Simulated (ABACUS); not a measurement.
Input of the run:

INPUT:
```
INPUT_PARAMETERS
suffix              CsAuBr3
calculation         nscf
basis_type          pw
pseudo_dir          ./
symmetry            -1
dft_functional      pbesol
ecutwfc             76.0
pseudo_rcut         7
nspin               1
nbands              65
ks_solver           dav
smearing_method     fd
smearing_sigma      0.00367493
scf_thr             1e-08
scf_nmax            100
mixing_type         broyden
mixing_beta         0.7
init_chg            file
pw_diag_thr         1e-07
out_band            1
kpar                4
```

STRU:
```
ATOMIC_SPECIES
Au 196.9666 Au.upf
Cs 132.9055 Cs.upf
Br 79.9040 Br.upf

LATTICE_CONSTANT
1.8897261246

LATTICE_VECTORS
-3.8796000000 3.8796000000 5.6539500000
3.8796000000 -3.8796000000 5.6539500000
3.8796000000 3.8796000000 -5.6539500000

ATOMIC_POSITIONS
Direct

Au
0.0
2
0.5000000000 0.5000000000 0.0000000000 1 1 1
0.0000000000 0.0000000000 0.0000000000 1 1 1

Cs
0.0
2
0.2500000000 0.7500000000 0.5000000000 1 1 1
0.7500000000 0.2500000000 0.5000000000 1 1 1

Br
0.0
6
0.2878000000 0.2878000000 0.0000000000 1 1 1
0.7122000000 0.7122000000 0.0000000000 1 1 1
0.7780000000 0.2220000000 0.0000000000 1 1 1
0.2220000000 0.7780000000 0.0000000000 1 1 1
0.2220000000 0.2220000000 0.4440000000 1 1 1
0.7780000000 0.7780000000 0.5560000000 1 1 1
```

KPT:
```
K_POINTS
13
Line
0.00000000 0.00000000 0.00000000 6 // G
0.00000000 0.00000000 0.50000000 6 // X
-0.23541817 0.23541817 0.50000000 6 // Y
-0.36770908 0.36770908 0.36770908 6 // S
0.00000000 0.00000000 0.00000000 6 // G
0.50000000 0.50000000 -0.50000000 6 // Z
0.36770908 0.63229092 -0.36770908 6 // S1
0.00000000 0.50000000 0.00000000 6 // N
0.25000000 0.25000000 0.25000000 6 // P
0.50000000 0.50000000 -0.23541817 6 // Y1
0.50000000 0.50000000 -0.50000000 1 // Z
0.00000000 0.00000000 0.50000000 6 // X
0.25000000 0.25000000 0.25000000 1 // P
```

System: CsAuBr3, space group I4/mmm, 10 atoms in the primitive cell.

Level of theory: PBEsol, PseudoDojo NC SR 0.5 PBE standard, no spin polarisation, no spin-orbit coupling, 1034 eV cutoff, Fermi-Dirac smearing of 0.05 eV; code ABACUS.

What will the band structure look like? The path is Γ–X–Y–Σ–Γ–Z–Σ1–N–P–Y1–Z|X–P.

The bands leave a gap. The gap along this path is 0.88 eV, from the valence-band top between Σ and Γ to the conduction-band bottom between Σ and Γ; the smallest direct gap, between Σ and Γ, is only slightly larger at 0.89 eV. At N the lowest conduction band lies only 0.01 eV higher. At N the top valence band lies only 0.07 eV lower. The top valence band spans 0.7 eV and the lowest conduction band 1.0 eV. The direct gaps are 2.19 eV at Γ, 0.96 eV at N and 1.86 eV at Σ.

The density is read from an earlier self-consistent run, whose mesh may be coarse. The potentials were made for another functional. Spin-orbit coupling is left out, which matters for Au and Br. LDA, GGA and most meta-GGA functionals understate gaps. In reduced coordinates of the cell that was run, X is (0, 0, 0.5), Y is (−0.235, 0.235, 0.5), Σ is (−0.368, 0.368, 0.368), Z is (0.5, 0.5, −0.5), Σ1 is (0.368, 0.632, −0.368), N is (0, 0.5, 0), P is (0.25, 0.25, 0.25) and Y1 is (0.5, 0.5, −0.235).

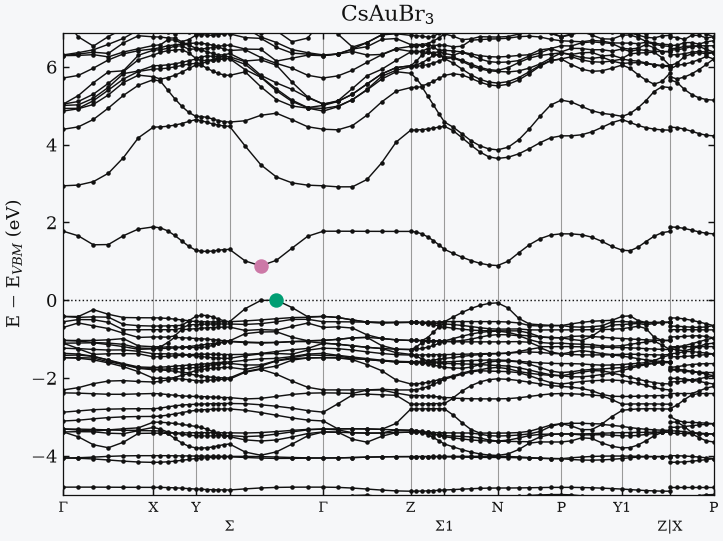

Band structure. Energies are counted from the top of the valence band. The path has few k points, so lines between them are rough.

Timing: the ABACUS run behind this (10 atoms in its input, one SCF iteration) took 8.8 min of wall time on 4 MPI ranks of Intel Xeon Platinum 8259CL (Skylake/Cascade Lake). The command was `OMP_NUM_THREADS=1 mpirun -np 4 abacus > log`. The host was shared with other jobs.
